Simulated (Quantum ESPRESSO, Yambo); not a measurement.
# MoSe2 (P6_3/mmc): Bethe-Salpeter spectra with Yambo, part 3 of 3

Wanted: excitons and ε₂ of MoSe2 (P6_3/mmc), with cost.

Quantum ESPRESSO 7.5 and Yambo 5.3.0; PBE and many-body steps on it, plane waves. Known limits of the many-body steps: not at the basis limit; no spin-orbit coupling; coarse k mesh; bindings not settled in the k mesh.

So far. Step 11 (Finite momentum (q 3)): The lowest state lies at 1.601 eV.

The database entry behind the starting cell has ideal inner coordinates that were not refined, so it need not match the best structure at ambient conditions.

### 12. RPA with local fields (no direct term)

Level of this step: Bethe-Salpeter equation on PBE with a scissors shift, plane waves, norm-conserving pseudopotentials (Yambo).

File bse10.in:

```
optics
bss
bse
em1s
dipoles
rim_cut
RandQpts= 1000000
RandGvec= 1 RL
Chimod= "HARTREE"
BSKmod= "HARTREE"
BSEmod= "resonant"
BSSmod= "h"
BSENGexx= 30 Ry
BSENGBlk= 6 Ry
% BSEQptR
 1 | 1 |
%
% BSEBands
 51 | 70 |
%
% BEnRange
 0 | 7 | eV
%
% BDmRange
 0.1 | 0.1 | eV
%
BEnSteps= 141
% BLongDir
 1 | 0 | 0 |
%
% BndsRnXs
 1 | 121 |
%
NGsBlkXs= 6 Ry
% LongDrXs
 1 | 1 | 1 |
%
% KfnQP_E
 0.441 | 1.0 | 1.0 |
%
BSHayTrs= -0.02
```

Command:

```bash
$ OMP_NUM_THREADS=1 mpirun -n 8 yambo -F bse10.in -J bse10,bse3_W -C bse10 > bse10.log
```

Log:

```text
 Yambo, version 5.3.0

 [02] CORE Variables Setup
 =========================

  [... cell, symmetries and grids as in the set-up ...]

  [02.05] Energies & Occupations
  ==============================

  [X] === General ===
  [X] Electronic Temperature                        :  0.000000  0.000000 [eV K]
  [X] Bosonic    Temperature                        :  0.000000  0.000000 [eV K]
  [X] Finite Temperature mode                       : no
  [X] El. density                                   :  0.10267E+25 [cm-3]
[...]
[08.02] BSE solver(s) @q1
  =========================

  [08.03] Haydock Solver in the optics basis @q1 using the hermitian scheme
  =========================================================================

  Accuracy (requested)      : -0.020000 [o/o]

  [WARNING] [EPS_extend] Possible inaccuracy in the EPS prolungation

  [WARNING] [EPS_extend] Possible inaccuracy in the EPS prolungation

  [WARNING] [EPS_extend] Possible inaccuracy in the EPS prolungation

[...]
[WARNING] [EPS_extend] Possible inaccuracy in the EPS prolungation

  [WARNING] [EPS_extend] Possible inaccuracy in the EPS prolungation
  Iterations                :   98

 [11] Game Over & Game summary
```

This step gave:

```yaml
transitions_in_the_window: 3456
direct_gap_of_the_transition_levels: 1.883 eV
```

### 13. Negative scissors

File bse11.in:

```
optics
bss
bse
em1s
dipoles
rim_cut
RandQpts= 1000000
RandGvec= 1 RL
Chimod= "HARTREE"
BSKmod= "SEX"
BSEmod= "resonant"
BSSmod= "d"
BSENGexx= 30 Ry
BSENGBlk= 6 Ry
% BSEQptR
 1 | 1 |
%
% BSEBands
 58 | 68 |
%
% BEnRange
 0 | 5 | eV
%
% BDmRange
 0.1 | 0.1 | eV
%
BEnSteps= 101
% BLongDir
 1 | 0 | 0 |
%
% BndsRnXs
 1 | 121 |
%
NGsBlkXs= 6 Ry
% LongDrXs
 1 | 1 | 1 |
%
% KfnQP_E
 -3.0 | 1.0 | 1.0 |
%
WRbsWF
```

Command:

```bash
$ OMP_NUM_THREADS=1 mpirun -n 8 yambo -F bse11.in -J bse11,bse3_W -C bse11 > bse11.log
```

Log:

```text
 Yambo, version 5.3.0

 [02] CORE Variables Setup
 =========================

  [... cell, symmetries and grids as in the set-up ...]

  [02.05] Energies & Occupations
  ==============================

  [X] === General ===
  [X] Electronic Temperature                        :  0.000000  0.000000 [eV K]
  [X] Bosonic    Temperature                        :  0.000000  0.000000 [eV K]
  [X] Finite Temperature mode                       : no
  [X] El. density                                   :  0.10267E+25 [cm-3]
  [X] Fermi Level                                   :  13.56666 [eV]

  [X] === Gaps and Widths ===
  [X] Conduction Band Min                           :  0.843367 [eV]
  [X] Valence Band Max                              :  0.000000 [eV]
  [X] Filled Bands                                  :   62
  [X] Empty Bands                                   :   63  189
  [X] Direct Gap                                    :  1.441689 [eV]
  [X] Direct Gap localized at k                     :   7
  [X] Indirect Gap                                  :  0.843367 [eV]
  [X] Indirect Gap between kpts                     :   1   5
  [X] Last valence band width                       :  1.264848 [eV]
  [X] 1st conduction band width                     :  1.650039 [eV]

 [03] Transferred momenta grid and indexing
 ==========================================

 IBZ Q-points                                      :   7
 BZ  Q-points                                      :   36

 K/Q-points units:
 rlu = crystal or reduced units; cc = cartesian coordinates; iku = interal k-units

 Q [1]          [rlu]:  0.000000  0.000000  0.000000
 Q [2]          [rlu]: -0.41951E-17  0.16667       0.0000
 Q [3]          [rlu]: -0.83903E-17  0.33333       0.0000
[...]
[K+QP] === Metallic Characters ===
  [K+QP] N of el / N of met el                      :  124.0000    7.4524
  [K+QP] Average metallic occ.                      :  0.232887

  [WARNING] [K+QP] Metallic system

  Eqp @ K [1]
  -206.8939 -206.8939 -206.8939 -206.8939 -146.3926 -146.3926 -146.3926 -146.3926
  -146.3925 -146.3925 -146.3925 -146.3925 -146.3444 -146.3444 -146.3444 -146.3444
  -59.95745 -59.95745 -46.58591 -46.58591 -46.58587 -46.58587 -46.58557 -46.58557
[...]
[... 4 further rows ...]
[...]
Eqp @ K [2]
[...]
[... 4 further rows ...]
[...]
Eqp @ K [3]
[...]
[... 4 further rows ...]
[...]
Eqp @ K [4]
[...]
[... 4 further rows ...]
[...]
Eqp @ K [5]
[...]
[... 4 further rows ...]
[...]
Eqp @ K [6]
[...]
[... 4 further rows ...]
[...]
Eqp @ K [7]
[...]
[... 4 further rows ...]
   24.71824  24.71824  25.32382  25.36798  25.36798  25.93917  25.93917  26.81145
   26.91792  27.06746  28.01631  28.01631  28.63929  28.63929  29.00516  30.24024

 [06] Dipoles
 ============

  [06.01] Setup: observables and procedures
  =========================================

  [WARNING] [x,Vnl] slows the Dipoles computation. To neglect it rename the ns.kb_pp file

  [WARNING] [r,Vnl^pseudo] included in position and velocity dipoles.

  [WARNING] In case H contains other non local terms, these are neglected

 [07] Static Dielectric Matrix
 =============================

    [08.01.05.02] Main kernel loop
    ==============================

    [08.01.05.03] Wave-Function Phases
    ==================================

    [BSE] WF phases found       :  73.16017 [o/o]

   [08.01.06] BSE solver(s) @q1
   ============================

   [SLK-Digonalization]  Pools        :  2
   [SLK-Digonalization]  BLACS grid   :  2  2

   [08.01.07] Diago Solver @q1
   ===========================

 [11] Game Over & Game summary
```

The run ended normally, though the input holds a fault or crude settings.

The fault put into this input: negative scissors.

### 14. Empty states on the mesh, 6×6×2 mesh, 94 bands

This step: Quantum ESPRESSO 7.5; DFT, PBE, plane waves, norm-conserving pseudopotentials.

File pw.in:

```
&control
  calculation = 'nscf'
  prefix = 'x'
  outdir = 'o'
  pseudo_dir = 'pseudo'
/
&system
  ibrav = 0
  nat = 6
  ntyp = 2
  ecutwfc = 104.0
  nbnd = 94
  force_symmorphic = .true.
/
&electrons
  conv_thr = 1e-9
  electron_maxstep = 80
  diago_full_acc = .true.
  diago_thr_init = 5e-6
/
ATOMIC_SPECIES
  Mo 95.95 Mo.upf
  Se 78.971 Se.upf
CELL_PARAMETERS angstrom
  3.2880000000 0.0000000000 0.0000000000
  -1.6440000000 2.8474915276 0.0000000000
  0.0000000000 0.0000000000 12.9000000000
ATOMIC_POSITIONS crystal
  Mo 0.3333333333 0.6666666667 0.2500000000
  Mo 0.6666666667 0.3333333333 0.7500000000
  Se 0.3333333333 0.6666666667 0.6202353616
  Se 0.6666666667 0.3333333333 0.1202353616
  Se 0.3333333333 0.6666666667 0.8797646383
  Se 0.6666666667 0.3333333333 0.3797646384
K_POINTS automatic
  6 6 2 0 0 0
```

Command:

```bash
$ OMP_NUM_THREADS=1 mpirun -n 8 pw.x -nk 4 -in pw.in > pw.out
```

Log:

```text
[banner, memory and clock lines left out]
Program PWSCF v.7.5 starts

     Atomic positions and unit cell read from directory:
     o/x.save/

     Message from routine setup:
     using ibrav=0 with symmetry is DISCOURAGED, use correct ibrav instead

     bravais-lattice index     =            0
     lattice parameter (alat)  =       6.2134  a.u.
     unit-cell volume          =     815.0431 (a.u.)^3
     number of atoms/cell      =            6
     number of atomic types    =            2
     number of electrons       =       124.00
[...]
k = 0.0000 0.1925 0.0000 ( 14561 PWs)   bands (ev):

  -194.5484-194.5484-194.5484-194.5484-134.0470-134.0470-134.0470-134.0470
  -134.0470-134.0470-134.0470-134.0470-133.9988-133.9988-133.9988-133.9988
[...]
22.1905  22.5576  22.8742  22.9503  23.2317  23.8897  24.2808  24.5828
    24.8975  25.2300  25.7581  26.0316  26.2142  27.0678  27.2022  27.2778
    27.5568  27.6833  29.1479  29.2856  29.7237  30.1917

          k = 0.0000 0.1925-0.1274 ( 14566 PWs)   bands (ev):

     [... further k-points ...]

     highest occupied, lowest unoccupied level (ev):    13.5667   14.4100

     XML data file, pseudopotentials, collected wavefunctions
```

It took 19 s on 8 MPI ranks; peak memory 0.95 GiB; 2.5 min of CPU time.

Numbers from this step:

| Property | Result |
| --- | --- |
| gap | 0.8434 eV |
| k of the valence top | 0, 0, 0 |
| k of the conduction bottom | 0.1667, 0.1667, 0 |
| least direct gap | 1.442 eV |
| k points computed | 14 |
| lowest point of the top converged band, above the valence top | 15.90 eV |

On this mesh the gap is 0.843 eV.

### 15. Conversion and set-up

This step: Yambo 5.3.0; conversion and set-up on PBE, plane waves, norm-conserving pseudopotentials.

Command:

```bash
$ (cd o/x.save; p2y > p2y.log; mv SAVE ../..); yambo > setup.log
```

Log:

```text
 Yambo, version 5.3.0

 [02] CORE Variables Setup
 =========================

  [02.01] Unit cells
  ==================

  Cell kind             :  HCP
  Atoms in the cell     :  Mo  Se
  number of Mo atoms    :  2
  number of Se atoms    :   4

  List of atomic masses
  Mass of Mo    :  95.95000
  Mass of Se    :  78.97100

  List of atomic coordinates    : [cc]
  Mo1       : -0.31067E-09   3.5873       6.0944      order 1
  Mo2       :   3.10671   1.79366  18.28310  order 2
  Se1       : -0.31067E-09   3.5873       15.120      order 3
[...]
Q [ 1]         [rlu]:  0.000000  0.000000  0.000000
 Q [ 2]         [rlu]:  0.000000  0.000000 -0.500000
 Q [ 3]         [rlu]: -0.41951E-17  0.16667       0.0000
[...]
Q [ 8]         [rlu]:  0.12585E-16 -0.50000     -0.50000
 Q [ 9]         [rlu]:  0.166667  0.166667  0.000000
 Q [10]         [rlu]:  0.166667  0.166667 -0.500000
 Q [11]         [rlu]:  0.166667  0.333333  0.000000
 Q [12]         [rlu]:  0.166667  0.333333 -0.500000
 Q [13]         [rlu]:  0.333333  0.333333  0.000000
 Q [14]         [rlu]:  0.333333  0.333333 -0.500000

  [03.01] X indexes
  =================

   [03.01.01] Sigma indexes
   ========================

 [06] Game Over & Game summary
```

### 16. k mesh (6×6×2)

This step: Bethe-Salpeter equation on PBE with a scissors shift, plane waves, norm-conserving pseudopotentials.

File bse13.in:

```
optics
bss
bse
em1s
dipoles
rim_cut
RandQpts= 1000000
RandGvec= 1 RL
Chimod= "HARTREE"
BSKmod= "SEX"
BSEmod= "resonant"
BSSmod= "d"
BSENGexx= 30 Ry
BSENGBlk= 4 Ry
% BSEQptR
 1 | 1 |
%
% BSEBands
 51 | 70 |
%
% BEnRange
 0 | 6 | eV
%
% BDmRange
 0.1 | 0.1 | eV
%
BEnSteps= 121
% BLongDir
 1 | 0 | 0 |
%
% BndsRnXs
 1 | 94 |
%
NGsBlkXs= 4 Ry
% LongDrXs
 1 | 1 | 1 |
%
% KfnQP_E
 0.441 | 1.0 | 1.0 |
%
WRbsWF
```

Command:

```bash
$ OMP_NUM_THREADS=1 mpirun -n 8 yambo -F bse13.in -J bse13 -C bse13 > bse13.log
```

Log:

```text
 Yambo, version 5.3.0

 [02] CORE Variables Setup
 =========================

  [... cell, symmetries and grids as in the set-up ...]

  [02.05] Energies & Occupations
  ==============================

  [X] === General ===
  [X] Electronic Temperature                        :  0.000000  0.000000 [eV K]
  [X] Bosonic    Temperature                        :  0.000000  0.000000 [eV K]
  [X] Finite Temperature mode                       : no
  [X] El. density                                   :  0.10267E+25 [cm-3]
[...]
==========================================================

   [BSE] Exchange components :  2323
   [BSE] Correlation components :    99   889

    [08.01.05.01] Screened interaction header I/O
    =============================================

    [08.01.05.02] Main kernel loop
    ==============================

    [08.01.05.03] Wave-Function Phases
    ==================================

    [BSE] WF phases found       :  67.02381 [o/o]

   [08.01.06] BSE solver(s) @q1
   ============================

   [SLK-Digonalization]  Pools        :  2
   [SLK-Digonalization]  BLACS grid   :  2  2

   [08.01.07] Diago Solver @q1
   ===========================

 [11] Game Over & Game summary
```

Numbers from this step:

- transitions in the window: 6912
- direct gap of the transition levels: 1.883 eV
- lowest state: 1.724 eV
- first strong exciton (over a fiftieth of the strongest listed): 1.724 eV
- binding of the lowest state below the direct gap: 0.1587 eV
- Coulomb term of one mesh cell: 0.1432 eV

The binding is 1.1 times the screened Coulomb term of one mesh cell (0.14 eV), so it is not shown settled.

The lowest state lies at 1.724 eV, 0.159 eV under the direct gap.

The ε₂ has structure finer than the step of the table below, so its rows give means over 0.5 eV, whole bins alone (the curve runs from 0 to 6 eV). Peaks (eV: height): BSE 1.75: 13.3, 2.95: 37.6, 4.05: 25.5, 4.95: 14.4; no electron-hole interaction 2.00: 12.2, 2.70: 21.3, 3.45: 32.4, 4.20: 21.7, 5.25: 18.5.

Field along x; broadening 0.1 eV; transition window only. Limits: finite bands, cutoff and mesh; no spin-orbit coupling; exciton not shown settled in the k mesh. Table of ε₂ by photon energy; means over each step:

| photon energy (eV) | BSE | no electron-hole interaction |
| --- | --- | --- |
| 0.5 | 0.377 | 0.290 |
| 1.0 | 0.736 | 0.498 |
| 1.5 | 4.87 | 1.48 |
| 2.0 | 9.19 | 8.71 |
| 2.5 | 18.1 | 12.9 |
| 3.0 | 32.8 | 20.9 |
| 3.5 | 18.9 | 25.0 |
| 4.0 | 17.8 | 14.5 |
| 4.5 | 10.2 | 15.9 |
| 5.0 | 12.9 | 13.7 |
| 5.5 | 7.30 | 12.7 |

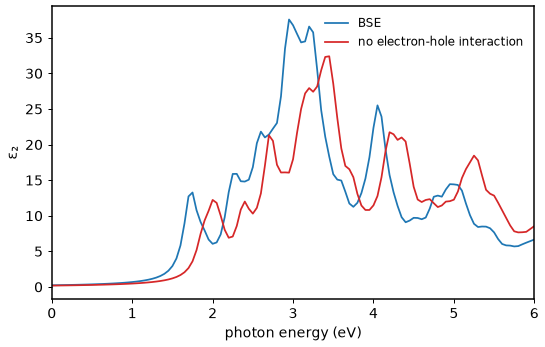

ε₂ against photon energy.

### 17. The runs together

| run | mesh | transitions | broadening (eV) | direct gap (eV) | lowest state (eV) | binding (eV) | mesh cell's term (eV) | tallest peak (eV) | height |
| --- | --- | --- | --- | --- | --- | --- | --- | --- | --- |
| excitons | 6×6×1 | 3456 | 0.1 | 1.883 | 1.730 | 0.152 | 0.174 | 3.00 | 41.0 |
| levels from G0W0 | 6×6×1 | 2592 | 0.1 | 1.882 | 1.732 | 0.151 | 0.174 | 3.45 | 30.3 |
| triplet (no exchange term) | 6×6×1 | 2592 | 0.1 | 1.883 | 1.700 | 0.182 | 0.174 | - | - |
| field along z | 6×6×1 | 3456 | 0.1 | 1.883 | - | - | - | 2.45 | 16.0 |
| beyond Tamm-Dancoff | 6×6×1 | 1944 | 0.1 | 1.883 | 1.729 | 0.154 | 0.174 | 3.00 | 36.7 |
| finite momentum (q 2) | 6×6×1 | 1944 | 0.1 | - | 1.772 | - | - | 4.45 | 13.7 |
| finite momentum (q 3) | 6×6×1 | 1944 | 0.1 | - | 1.601 | - | - | 3.55 | 4.17 |
| RPA with local fields (no direct term) | 6×6×1 | 3456 | 0.1 | 1.883 | - | - | - | 3.50 | 31.6 |
| k mesh (6×6×2) | 6×6×2 | 6912 | 0.1 | 1.883 | 1.724 | 0.159 | 0.143 | 2.95 | 37.6 |

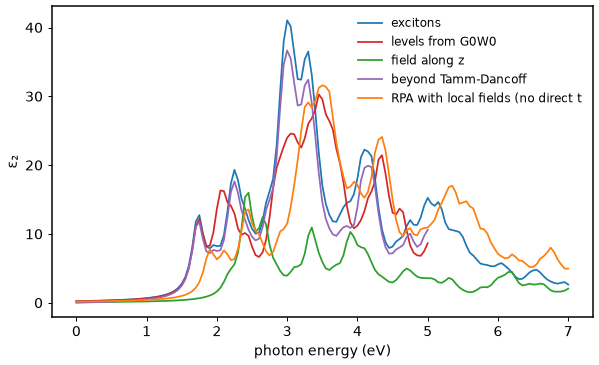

The spectra of the runs.

### 18. Results

```json
{
 "excitons": "lowest state 1.730 eV (not settled in the k mesh)",
 "levels from G0W0": "lowest state 1.732 eV (not settled in the k mesh)",
 "triplet (no exchange term)": "lowest state 1.700 eV (not settled in the k mesh)",
 "field along z": "tallest peak 2.5 eV",
 "beyond Tamm-Dancoff": "lowest state 1.729 eV (not settled in the k mesh)",
 "finite momentum (q 2)": "lowest state 1.772 eV (not settled in the k mesh)",
 "finite momentum (q 3)": "lowest state 1.601 eV (not settled in the k mesh)",
 "RPA with local fields (no direct term)": "tallest peak 3.5 eV",
 "k mesh (6×6×2)": "lowest state 1.724 eV (not settled in the k mesh)"
}
```

**Reading.** On the 6×6×1 mesh the lowest exciton lies at 1.730 eV, 0.152 eV below the direct gap; one cell of the mesh carries a screened Coulomb term of 0.17 eV by a cubic estimate, rough for this lattice, so this binding is not shown settled. Levels from G0W0, against «excitons (6×6×1)»: the lowest state stays within 0.01 eV (keys changed: BSEBands, BEnRange, BEnSteps, KfnQP_E and the band window). Triplet (no exchange term), against «excitons (6×6×1)»: the lowest state moves by −0.030 eV (keys changed: BSEBands, BSENGexx, BEnRange, BEnSteps and the band window). Triplets are dark. Field along z, against «excitons (6×6×1)»: the tallest peak goes from 3.00 eV to 2.45 eV (keys changed: BSSmod, BLongDir and BSHayTrs). Beyond Tamm-Dancoff, against «excitons (6×6×1)»: the lowest state stays within 0.01 eV (keys changed: BSEBands, BSEmod, BEnRange, BEnSteps and the band window). Finite momentum (q 2), against «excitons (6×6×1)»: the lowest state moves by +0.042 eV (keys changed: BSEBands, BSEQptR, BEnRange, BEnSteps and the band window). Finite momentum (q 3), against «excitons (6×6×1)»: the lowest state moves by −0.129 eV (keys changed: BSEBands, BSEQptR, BEnRange, BEnSteps and the band window). RPA with local fields (no direct term), against «excitons (6×6×1)»: the tallest peak goes from 3.00 eV to 3.50 eV (keys changed: BSKmod, BSSmod and BSHayTrs). k mesh (6×6×2), against «excitons (6×6×1)»: the lowest state moves by −0.006 eV (keys changed: BndsRnXs, NGsBlkXs, BSENGBlk, BEnRange, BEnSteps and the mesh). A rigid shift treats all transitions alike. In the G0W0 table the openings from the upper filled bands to the empty bands at the same k run from +0.23 to +0.96 eV (median +0.62), where the shift is +0.44 eV, so peaks stand off by such differences. Lines within a few meV of each other can be one level split by numerical noise, or distinct levels. Screening is static and electronic alone, and only transitions inside the band window count. The 6×6×1 mesh is coarse for this cell, which bears on the long-range parts of exchange and screening. The many-body steps are scalar-relativistic: spin-orbit coupling is not in them.

[Paths, hosts, dates, memory and timing lines, banners, echoed tables and standing remarks are left out of the program output.]

[Logs are printed without paths, hosts, clocks, repeated set-up lines and the standing remarks that a program may print on its own settings, such as how far it seeks lower states.]

[Runs of the session that timed out or met a known fault of the program may be left out.]

[Hosts, paths, dates, database ids (printed as entryN), source tags and the programs' standing remarks are cut or masked in the printed files.]
